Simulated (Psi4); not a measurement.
# C3H5Cl (SMILES C/C=C/Cl) at B3LYP/6-31G(d) (Cartesian functions)

Aim: the energy change on altering one bond length of C3H5Cl at B3LYP/6-31G* (Cartesian functions), from 2 runs. 

Program for the calculation: Psi4 1.11.

1 further run of the same task is left out (set aside as unsound or not needed).

**What was measured.**

NIST CCCBDB quotes, for the gas: dipole moment 1.97 D.

The results are compared with them further down.

## (1) The molecule

C3H5Cl has 9 atoms, charge 0, and is taken as a singlet. As SMILES, `C/C=C/Cl`. Geometry: relaxed at PBE0-D4/def2-TZVP.

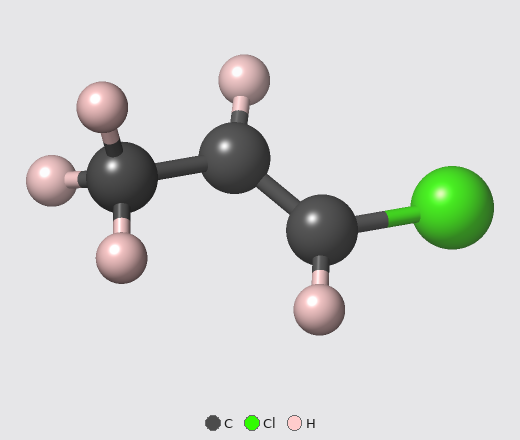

The structure, seen from a chosen angle (carbon dark grey, chlorine green, hydrogen pink).

## (2) The energy at B3LYP/6-31G(d) (Cartesian functions)

c3h5cl.inp reads:

```
memory 1600 MB

molecule mol {
  C      0.174030     1.081720    -0.481760
  C      0.079560    -0.394680    -0.311190
  C     -0.271700    -0.974230     0.824660
  Cl    -0.380880    -2.682470     1.023190
  H     -0.499480     1.426620    -1.272190
  H     -0.080490     1.611010     0.438130
  H      1.185800     1.376040    -0.776810
  H      0.312930    -1.019920    -1.168380
  H     -0.519780    -0.424080     1.724330
  symmetry c1
}

set globals {
  reference rks
  puream false
  e_convergence 1e-09
  d_convergence 1e-08
  scf_type pk
  dft_radial_points 99
  dft_spherical_points 590
}

energy_value, wavefunction = energy("b3lyp/6-31G*", return_wfn=True)
oeprop(wavefunction, "DIPOLE", "LOWDIN_CHARGES", "QUADRUPOLE", title="B3LYP")
```

The run is started by

```bash
$ psi4 -i c3h5cl.inp -o c3h5cl.out -n 1
```

c3h5cl.out:

```text
[...]
  Running in c1 symmetry.
[...]
  Nuclear repulsion =  142.331544706865827
[...]
  Multiplicity = 1
[...]
  Nalpha       = 20
  Nbeta        = 20
[...]
    Number of basis functions: 74
[...]
   @RKS iter   1:  -577.24494319242456   -1.57940e-01   9.34341e-03 DIIS/ADIIS
[...]
   @RKS iter  12:  -577.50464120969082   -2.04636e-12   1.71298e-09 DIIS
[...]
    Orbital Energies [Eh]
    ---------------------
    Doubly Occupied:
       1A   -101.543930     2A    -10.237248     3A    -10.201132
       4A    -10.193581     5A     -9.461005     6A     -7.224729
       7A     -7.215356     8A     -7.214909     9A     -0.872840
      10A     -0.784441    11A     -0.678930    12A     -0.570938
      13A     -0.472247    14A     -0.454482    15A     -0.425422
      16A     -0.388611    17A     -0.371698    18A     -0.356715
      19A     -0.307272    20A     -0.245783
[...]
  @RKS Final Energy:  -577.50464120969082
   => Energetics <=
    Nuclear Repulsion Energy =            142.3315447068658273
    One-Electron Energy =               -1074.5152439499797765
    Two-Electron Energy =                 392.1003462267979103
    DFT Exchange-Correlation Energy =     -37.4212881933745720
    Empirical Dispersion Energy =           0.0000000000000000
    VV10 Nonlocal Energy =                  0.0000000000000000
    Total Energy =                       -577.5046412096907034
[...]
 Multipole Moments:
 ------------------------------------------------------------------------------------
     Multipole            Electronic (a.u.)      Nuclear  (a.u.)        Total (a.u.)
 ------------------------------------------------------------------------------------
 L = 1.  Multiply by 2.5417464519 to convert [e a0] to [Debye]
 Dipole X            :         -1.2892354            1.3744873            0.0852519
 Dipole Y            :         -9.1781646            9.9170871            0.7389225
 Dipole Z            :          3.4525260           -3.6673207           -0.2147946
 Magnitude           :                                                    0.7742164
 L = 2.  Multiply by 1.3450342976 to convert [e a0^2] to [Debye ang]
 Quadrupole XX       :        -39.2081938           15.0554809          -24.1527129
 Quadrupole XY       :        -49.3622338           49.3745370            0.0123032
[...]
```

It took 14 s on 1 thread of Intel Xeon Platinum 8488C (Sapphire Rapids), shared host; peak memory 1.2 GiB.

## (3) The distorted shape

c3h5cl.in reads:

```
memory 1.6 GB

molecule {
  0 1
  C
  C 1 1.48922
  C 2 2.9098 1 123.34002
  Cl 3 1.7232 2 123.3761 1 -179.98205
  H 1 1.094235 2 110.86547 3 -120.75812
  H 1 1.091387 5 108.20675 2 -122.79293
  H 1 1.094238 6 108.2074 5 115.40913
  H 2 1.086352 1 117.81276 6 -179.99072
  H 3 1.083335 4 113.15591 2 -179.99273
  symmetry c1
  no_reorient
  no_com
}

set globals {
  basis 6-31G*
  puream false
  e_convergence 1e-09
  d_convergence 1e-08
  scf_type pk
  dft_radial_points 99
  dft_spherical_points 590
}

result, w = energy('b3lyp', return_wfn=True)
oeprop(w, 'MULLIKEN_CHARGES', 'DIPOLE', 'LOWDIN_CHARGES', title='B3LYP')
```

The run is started by

```bash
$ psi4 -i c3h5cl.in -o c3h5cl.out -n 1
```

c3h5cl.out:

```text
[...]
  Running in c1 symmetry.
[...]
  Nuclear repulsion =  116.206600187341294
[...]
  Multiplicity = 1
[...]
  Nalpha       = 20
  Nbeta        = 20
[...]
    Number of basis functions: 74
[...]
   @RKS iter   1:  -576.97248495948190   -5.66852e-01   8.38709e-03 ADIIS/DIIS
[...]
   @RKS iter  12:  -577.19103354793663   -3.29692e-12   5.48918e-09 DIIS
[...]
    Orbital Energies [Eh]
    ---------------------
    Doubly Occupied:
       1A   -101.566744     2A    -10.251041     3A    -10.195418
       4A    -10.184974     5A     -9.483613     6A     -7.245462
       7A     -7.241149     8A     -7.236240     9A     -0.873895
      10A     -0.749880    11A     -0.619501    12A     -0.570548
      13A     -0.438581    14A     -0.422435    15A     -0.420933
      16A     -0.374118    17A     -0.363390    18A     -0.349201
      19A     -0.216923    20A     -0.144689
[...]
  @RKS Final Energy:  -577.19103354793663
   => Energetics <=
    Nuclear Repulsion Energy =            116.2066001873412944
    One-Electron Energy =               -1022.2774429233127194
    Two-Electron Energy =                 366.1502674992123616
    DFT Exchange-Correlation Energy =     -37.2704583111776273
    Empirical Dispersion Energy =           0.0000000000000000
    VV10 Nonlocal Energy =                  0.0000000000000000
    Total Energy =                       -577.1910335479367404
[...]
 Multipole Moments:
 ------------------------------------------------------------------------------------
     Multipole            Electronic (a.u.)      Nuclear  (a.u.)        Total (a.u.)
 ------------------------------------------------------------------------------------
 L = 1.  Multiply by 2.5417464519 to convert [e a0] to [Debye]
 Dipole X            :         -0.0012571            0.0011862           -0.0000709
 Dipole Y            :         -5.6748291            5.7340179            0.0591889
 Dipole Z            :         11.8334794          -12.3965597           -0.5630803
 Magnitude           :                                                    0.5661826
[...]
  Mulliken Charges: (a.u.)
   Center  Symbol    Alpha    Beta     Spin     Total
       1     C     3.26344  3.26344  0.00000 -0.52687
       2     C     3.04278  3.04278  0.00000 -0.08556
       3     C     3.09524  3.09524  0.00000 -0.19047
       4    CL     8.48787  8.48787  0.00000  0.02426
       5     H     0.41521  0.41521  0.00000  0.16958
       6     H     0.41666  0.41666  0.00000  0.16668
       7     H     0.41522  0.41522  0.00000  0.16956
       8     H     0.44071  0.44071  0.00000  0.11857
       9     H     0.42287  0.42287  0.00000  0.15426
   Total alpha = 20.00000, Total beta = 20.00000, Total charge = -0.00000
[...]
```

It took 13 s on 1 thread of Intel Xeon Platinum 8488C (Sapphire Rapids), shared host; peak memory 1 GiB.

## (4) What came out

Level: B3LYP/6-31G* (Cartesian functions).

| quantity | value |
| --- | --- |
| first shape: total energy | -577.50464 Eh |
| first shape: dipole moment | 1.97 D |
| first shape: HOMO energy | -6.69 eV |
| first shape: LUMO energy | 0.32 eV |
| first shape: HOMO–LUMO gap | 7.01 eV |
| distorted shape: total energy | -577.19103 Eh |
| distorted shape: dipole moment | 1.44 D |
| distorted shape: HOMO energy | -3.94 eV |
| distorted shape: LUMO energy | -2.64 eV |
| distorted shape: HOMO–LUMO gap | 1.30 eV |
| energy change with the C2–C3 bond stretched from 1.323 to 2.910 Å | 8.534 eV |

In words: One bond (distorted shape) is far stretched, which a spin-restricted single reference describes badly; a broken-symmetry solution may lie lower. With the C2–C3 bond stretched from 1.323 to 2.910 Å the energy rises by 8.53 eV (197 kcal/mol). The first shape isn't relaxed at this level, so the change isn't measured from a minimum. A restricted reference can't describe the breaking bond well at this length. The measured dipole moment is 1.97 D (NIST CCCBDB); the computed value is within 0.01 D.
